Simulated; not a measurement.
## Geometry relaxation of CH₅BOSi

The run: geometry relaxation of CH₅BOSi. Method and program: RKS PBE0-D4/def2-TZVP.

Figures and captions count atoms from 1; the log counts them from 0 in places.

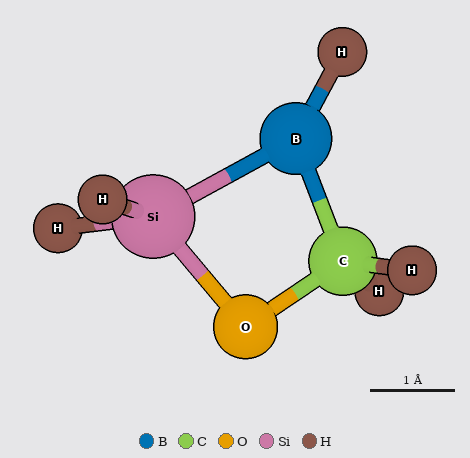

**Figure 1.** The input geometry (ball-and-stick view, seen at a tilt). Bond lengths as drawn: B–C 1.58 Å, B–H 1.21 Å, B–Si 2.02 Å, C–H 1.12 Å, C–O 1.46 Å, H–Si 1.51 Å and O–Si 1.73 Å.

### Summary

```json
{"quantity": "outcome", "value": "converged"}
{"quantity": "total energy", "value": "−11712.3925 eV"}
{"quantity": "mean-field energy", "value": "−11712.2538 eV"}
{"quantity": "dispersion energy", "value": "−0.1387 eV"}
{"quantity": "SCF solution under orbital rotations", "value": "stable"}
{"quantity": "largest force (length of the vector) at the end", "value": "under 0.001 eV/Å"}
{"quantity": "dipole moment", "value": "1.55 D"}
{"quantity": "hardware", "value": "2 threads of Arm Neoverse V2, 23 GiB of memory available, shared host"}
{"quantity": "wall time", "value": "27 s (CPU time 51 s)"}
{"quantity": "peak memory", "value": "0.32 GiB"}
```

### The input
```yaml
crystal:
  periodic: [false, false, false]
  atoms:
    - {symbol: B, position_ang: [1.072751, 0.096012, -0.245534]}
    - {symbol: C, position_ang: [0.246785, -0.804273, 0.753276]}
    - {symbol: O, position_ang: [-1.130281, -0.377028, 0.530442]}
    - {symbol: Si, position_ang: [-0.770771, 0.802863, -0.677469]}
    - {symbol: H, position_ang: [2.264844, 0.140869, -0.458248]}
    - {symbol: H, position_ang: [0.370134, -1.901226, 0.561153]}
    - {symbol: H, position_ang: [0.549057, -0.666123, 1.823271]}
    - {symbol: H, position_ang: [-1.423313, 0.507601, -2.006969]}
    - {symbol: H, position_ang: [-1.179208, 2.201304, -0.279923]}
basis:
  gaussian: {orbitals: def2-TZVP}
hamiltonian: {xc: pbe0, dispersion: d4}
relax: {f_tol: 0.005, max_steps: 200}
```

Command:
```bash
dft run in.yaml --threads 2 --pin off --events-out ev --progress --plain --max-ram 4352MiB
```

### The program's output
```
Functional definition: PBE0
  name "PBE0"
  cite "Adamo & Barone, J. Chem. Phys. 110, 6158 (1999) doi:10.1063/1.478522"
  cite "Perdew, Burke & Ernzerhof, Phys. Rev. Lett. 77, 3865 (1996) doi:10.1103/PhysRevLett.77.3865"
  parent pbe
  parameter a = 0.25
  parameter kappa = 0.804
  parameter beta = 0.06672455060314922
  exchange = (1 - a)*pbe_x(kappa = kappa, mu = beta*pi^2/3) + a*exact_x
  correlation = pbe_c(beta = beta)
988 factors; their error is unknown
mean field evaluation 1: about -11706.8139 eV, gradient 5.1e1 eV
mean field evaluation 2: about -11696.9404 eV, gradient 8.7e1 eV
mean field evaluation 4: about -11712.1183 eV, gradient 5.1e0 eV
mean field evaluation 8: about -11712.1737 eV, gradient 4.6e-2 eV
mean field evaluation 16: about -11712.2009 eV, gradient 2.6e-5 eV
mean field -11712.20091648 eV, -430.4154448656 hartree, gradient 2.6e-5 eV, S^2 0.000000; 0 other end points of the search recorded, 0 dependent functions left out
the calculation of the forces begins
reference -11712.20094978 eV, -430.4154460894 hartree; 19, 19 occupied and 141, 141 virtual orbitals, 988 factors
relax step   1: F+E_penalty+E_count = -11712.33889339 eV  Δ(F+E_penalty+E_count) = +0.000e0 eV  max|allowed force component| = 6.254e-1 eV/Å  Δτ_max = 0.0000 Å  (27 SCF iters, accepted)
these checks for a lower state are left out or cut short: starts, cluster_reference, orbital_swaps, neighbouring_geometries, increment
988 factors; their error is unknown
mean field -11712.24249669 eV, -430.4169729103 hartree, gradient 2.4e-5 eV, S^2 0.000000; 0 other end points of the search recorded, 0 dependent functions left out
the calculation of the forces begins
reference -11712.24252978 eV, -430.4169741264 hartree; 19, 19 occupied and 141, 141 virtual orbitals, 988 factors
relax step   2: F+E_penalty+E_count = -11712.38091019 eV  Δ(F+E_penalty+E_count) = -4.202e-2 eV  max|allowed force component| = 4.286e-1 eV/Å  Δτ_max = 0.0256 Å  (32 SCF iters, accepted)
these checks for a lower state are left out or cut short: starts, cluster_reference, orbital_swaps, neighbouring_geometries, increment
988 factors; their error is unknown
mean field -11712.25344375 eV, -430.4173752074 hartree, gradient 2.3e-5 eV, S^2 0.000000; 0 other end points of the search recorded, 0 dependent functions left out
the calculation of the forces begins
reference -11712.25347670 eV, -430.4173764180 hartree; 19, 19 occupied and 141, 141 virtual orbitals, 988 factors
relax step   3: F+E_penalty+E_count = -11712.39218793 eV  Δ(F+E_penalty+E_count) = -1.128e-2 eV  max|allowed force component| = 4.657e-2 eV/Å  Δτ_max = 0.0145 Å  (31 SCF iters, accepted)
these checks for a lower state are left out or cut short: starts, cluster_reference, orbital_swaps, neighbouring_geometries, increment
988 factors; their error is unknown
mean field evaluation 32: about -11712.2266 eV, gradient 3.8e-1 eV
mean field -11712.25369145 eV, -430.4173843102 hartree, gradient 2.3e-5 eV, S^2 0.000000; 0 other end points of the search recorded, 0 dependent functions left out
the calculation of the forces begins
reference -11712.25372439 eV, -430.4173855207 hartree; 19, 19 occupied and 141, 141 virtual orbitals, 988 factors
relax step   4: F+E_penalty+E_count = -11712.39241149 eV  Δ(F+E_penalty+E_count) = -2.236e-4 eV  max|allowed force component| = 2.169e-2 eV/Å  Δτ_max = 0.0037 Å  (32 SCF iters, accepted)
these checks for a lower state are left out or cut short: starts, cluster_reference, orbital_swaps, neighbouring_geometries, increment
988 factors; their error is unknown
mean field -11712.25372606 eV, -430.4173855821 hartree, gradient 2.3e-5 eV, S^2 0.000000; 0 other end points of the search recorded, 0 dependent functions left out
the calculation of the forces begins
reference -11712.25375900 eV, -430.4173867925 hartree; 19, 19 occupied and 141, 141 virtual orbitals, 988 factors
relax step   5: F+E_penalty+E_count = -11712.39244104 eV  Δ(F+E_penalty+E_count) = -2.955e-5 eV  max|allowed force component| = 8.190e-3 eV/Å  Δτ_max = 0.0011 Å  (33 SCF iters, accepted)
these checks for a lower state are left out or cut short: starts, cluster_reference, orbital_swaps, neighbouring_geometries, increment
988 factors; their error is unknown
mean field -11712.25372706 eV, -430.4173856188 hartree, gradient 2.3e-5 eV, S^2 0.000000; 0 other end points of the search recorded, 0 dependent functions left out
the calculation of the forces begins
reference -11712.25375999 eV, -430.4173868291 hartree; 19, 19 occupied and 141, 141 virtual orbitals, 988 factors
relax step   6: F+E_penalty+E_count = -11712.39244196 eV  Δ(F+E_penalty+E_count) = -9.220e-7 eV  max|allowed force component| = 5.516e-3 eV/Å  Δτ_max = 0.0006 Å  (33 SCF iters, accepted)
these checks for a lower state are left out or cut short: starts, cluster_reference, orbital_swaps, neighbouring_geometries, increment
988 factors; their error is unknown
mean field -11712.25372774 eV, -430.4173856437 hartree, gradient 2.3e-5 eV, S^2 0.000000; 0 other end points of the search recorded, 0 dependent functions left out
the calculation of the forces begins
reference -11712.25376067 eV, -430.4173868540 hartree; 19, 19 occupied and 141, 141 virtual orbitals, 988 factors
relax step   7: F+E_penalty+E_count = -11712.39244327 eV  Δ(F+E_penalty+E_count) = -1.310e-6 eV  max|allowed force component| = 1.462e-4 eV/Å  Δτ_max = 0.0003 Å  (33 SCF iters, accepted)
988 factors; their error is unknown
mean field evaluation 64: about -11712.2537 eV, gradient 5.1e-3 eV
```

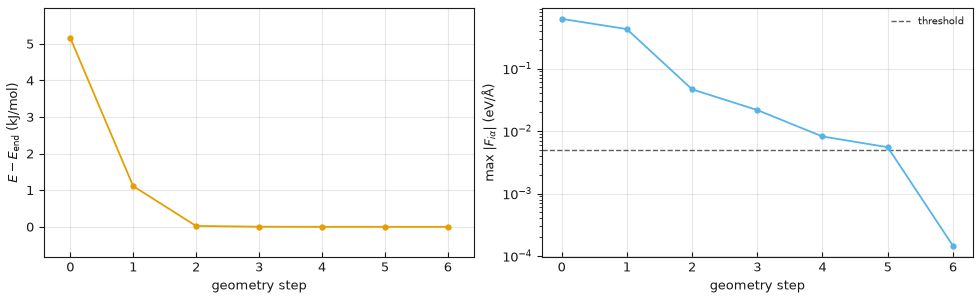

**Figure 2.** Progress of the relaxation, step by step (the first geometry is step 0 here and step 1 in the log).

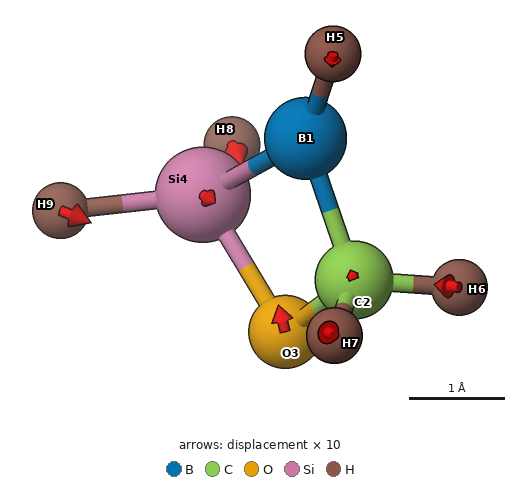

**Figure 3.** The starting structure with the displacements as red arrows, magnified 10 times (ball-and-stick view, seen at a tilt). The two geometries are laid on each other by the best rigid fit. Over 6 geometry steps the energy falls by 5.17 kJ/mol. The largest force component goes from 0.63 to 0.00015 eV/Å. H9 moves most after the best rigid fit: 0.037 Å. By element the largest moves are H 0.037 Å, O 0.030 Å, Si 0.021 Å, C 0.012 Å, B 0.007 Å. Among the contacts that change: O3–Si4 1.726 → 1.682 Å, B1–H5 1.212 → 1.190 Å, C2–H6 1.120 → 1.100 Å, Si4–H8 1.510 → 1.491 Å. (Atoms are counted from 1 in the order of the input.)

```
mean field -11712.25372774 eV, -430.4173856437 hartree, gradient 2.3e-5 eV, S^2 0.000000; 1 other end points of the search recorded, 0 dependent functions left out
the calculation of the forces begins
reference -11712.25376067 eV, -430.4173868540 hartree; 19, 19 occupied and 141, 141 virtual orbitals, 988 factors
Total energy: -11712.39247620 eV, -430.4224845558 hartree
Atom 0 at     1.077450     0.098866    -0.249275 Å, force    -0.000038     0.000021     0.000073 eV/Å
Atom 1 at     0.252567    -0.797135     0.745361 Å, force     0.000088    -0.000067    -0.000131 eV/Å
Atom 2 at    -1.111903    -0.361514     0.511772 Å, force     0.000067     0.000082    -0.000083 eV/Å
Atom 3 at    -0.762797     0.788387    -0.664558 Å, force    -0.000077    -0.000014    -0.000069 eV/Å
Atom 4 at     2.248930     0.137067    -0.452381 Å, force    -0.000138    -0.000013    -0.000041 eV/Å
Atom 5 at     0.351140    -1.875762     0.550962 Å, force     0.000010    -0.000046     0.000083 eV/Å
Atom 6 at     0.528053    -0.651475     1.800734 Å, force     0.000029     0.000005     0.000146 eV/Å
Atom 7 at    -1.412427     0.494680    -1.974414 Å, force     0.000053     0.000070     0.000013 eV/Å
Atom 8 at    -1.171015     2.166885    -0.268202 Å, force     0.000007    -0.000037     0.000009 eV/Å
Dipole moment:     0.319805    -0.013887    -0.031695 e Å
```

### Trajectory as extended XYZ (Å, eV, eV/Å), 7 frames, from step=1 to step=7
```
9
Properties=species:S:1:pos:R:3:forces:R:3 step=1 energy=-11712.33889
B     1.0728    0.0960   -0.2455    0.1942  -0.0331   0.0041
C     0.2468   -0.8043    0.7533    0.1618  -0.2941   0.2648
O    -1.1303   -0.3770    0.5304    0.5590   0.5561  -0.6254
Si   -0.7708    0.8029   -0.6775   -0.2107  -0.4790   0.4998
H     2.2648    0.1409   -0.4582   -0.5050  -0.0260   0.0973
H     0.3701   -1.9012    0.5612   -0.1538   0.5689   0.0497
H     0.5491   -0.6661    1.8233   -0.2375  -0.0094  -0.5413
H    -1.4233    0.5076   -2.0070    0.1224   0.0419   0.3127
H    -1.1792    2.2013   -0.2799    0.0695  -0.3253  -0.0617
9
Properties=species:S:1:pos:R:3:forces:R:3 step=2 energy=-11712.38091
B     1.0760    0.0964   -0.2465    0.0831   0.0038  -0.0145
C     0.2514   -0.7995    0.7479    0.0112  -0.1206   0.1157
O    -1.1169   -0.3689    0.5203    0.2326   0.3993  -0.4244
Si   -0.7596    0.7991   -0.6753   -0.1817  -0.4116   0.4286
H     2.2525    0.1387   -0.4543   -0.1375  -0.0095   0.0285
H     0.3569   -1.8846    0.5550   -0.0289   0.1915   0.0160
H     0.5345   -0.6574    1.8087   -0.0572  -0.0053  -0.1856
H    -1.4184    0.4992   -1.9835    0.0450   0.0169   0.0593
H    -1.1765    2.1771   -0.2723    0.0335  -0.0645  -0.0235
9
Properties=species:S:1:pos:R:3:forces:R:3 step=3 energy=-11712.39219
B     1.0766    0.0973   -0.2474   -0.0036   0.0466  -0.0466
C     0.2509   -0.7962    0.7448    0.0132  -0.0241   0.0221
O    -1.1126   -0.3609    0.5118   -0.0093   0.0154  -0.0143
Si   -0.7624    0.7894   -0.6656    0.0132  -0.0393   0.0374
H     2.2466    0.1383   -0.4532    0.0214  -0.0092   0.0064
H     0.3518   -1.8742    0.5504   -0.0087  -0.0197  -0.0034
H     0.5287   -0.6517    1.7992   -0.0053   0.0042   0.0211
H    -1.4105    0.4916   -1.9741   -0.0109   0.0092  -0.0153
H    -1.1690    2.1664   -0.2660   -0.0100   0.0170  -0.0074
9
Properties=species:S:1:pos:R:3:forces:R:3 step=4 energy=-11712.39241
B     1.0776    0.0980   -0.2485    0.0057   0.0193  -0.0182
C     0.2521   -0.7967    0.7451    0.0112  -0.0217   0.0188
O    -1.1116   -0.3611    0.5116   -0.0119   0.0037  -0.0018
Si   -0.7621    0.7888   -0.6649   -0.0049  -0.0045   0.0043
H     2.2488    0.1371   -0.4523    0.0024  -0.0033   0.0025
H     0.3513   -1.8755    0.5509   -0.0029   0.0010  -0.0009
H     0.5283   -0.6518    1.8005   -0.0026   0.0017  -0.0007
H    -1.4128    0.4946   -1.9740    0.0010  -0.0002  -0.0041
H    -1.1717    2.1667   -0.2684    0.0019   0.0038   0.0002
9
Properties=species:S:1:pos:R:3:forces:R:3 step=5 energy=-11712.39244
B     1.0775    0.0989   -0.2491   -0.0002   0.0006  -0.0019
C     0.2524   -0.7970    0.7453    0.0082  -0.0054   0.0044
O    -1.1117   -0.3614    0.5119   -0.0081   0.0019  -0.0011
Si   -0.7628    0.7885   -0.6646    0.0005   0.0012  -0.0007
H     2.2490    0.1370   -0.4524    0.0000   0.0001   0.0003
H     0.3511   -1.8757    0.5509   -0.0005   0.0018  -0.0009
H     0.5282   -0.6519    1.8008   -0.0007   0.0011  -0.0014
H    -1.4125    0.4946   -1.9744    0.0006  -0.0002   0.0011
H    -1.1712    2.1670   -0.2684    0.0003  -0.0011   0.0001
9
Properties=species:S:1:pos:R:3:forces:R:3 step=6 energy=-11712.39244
B     1.0774    0.0986   -0.2495    0.0008   0.0032   0.0017
C     0.2527   -0.7972    0.7454   -0.0055  -0.0001  -0.0016
O    -1.1120   -0.3616    0.5116    0.0047  -0.0010   0.0015
Si   -0.7627    0.7885   -0.6645   -0.0011  -0.0018  -0.0009
H     2.2489    0.1371   -0.4524    0.0001  -0.0008  -0.0007
H     0.3512   -1.8758    0.5510   -0.0001   0.0001   0.0007
H     0.5279   -0.6513    1.8008    0.0006  -0.0002  -0.0004
H    -1.4124    0.4947   -1.9743    0.0000   0.0005  -0.0004
H    -1.1710    2.1669   -0.2681    0.0006   0.0001   0.0000
9
Properties=species:S:1:pos:R:3:forces:R:3 step=7 energy=-11712.39244
B     1.0775    0.0989   -0.2493    0.0000   0.0000   0.0001
C     0.2526   -0.7971    0.7454    0.0001  -0.0001  -0.0001
O    -1.1119   -0.3615    0.5118    0.0001   0.0001  -0.0001
Si   -0.7628    0.7884   -0.6646   -0.0001   0.0000  -0.0001
H     2.2489    0.1371   -0.4524   -0.0001   0.0000   0.0000
H     0.3511   -1.8758    0.5510    0.0000   0.0000   0.0001
H     0.5281   -0.6515    1.8007    0.0000   0.0000   0.0001
H    -1.4124    0.4947   -1.9744    0.0001   0.0001   0.0000
H    -1.1710    2.1669   -0.2682    0.0000   0.0000   0.0000
```

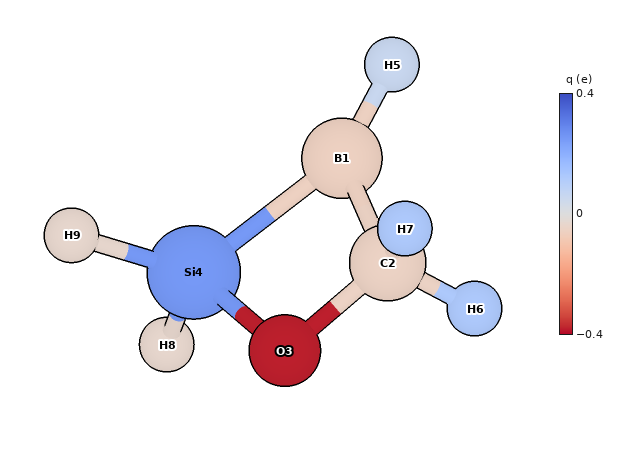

**Figure 4.** Mulliken charges, as the colour of each atom (ball-and-stick view, seen at a tilt; atoms are numbered from 1 in the order of the input). By element: B −0.06, C −0.05, O −0.38, Si +0.25 and H −0.03 to +0.12 e.
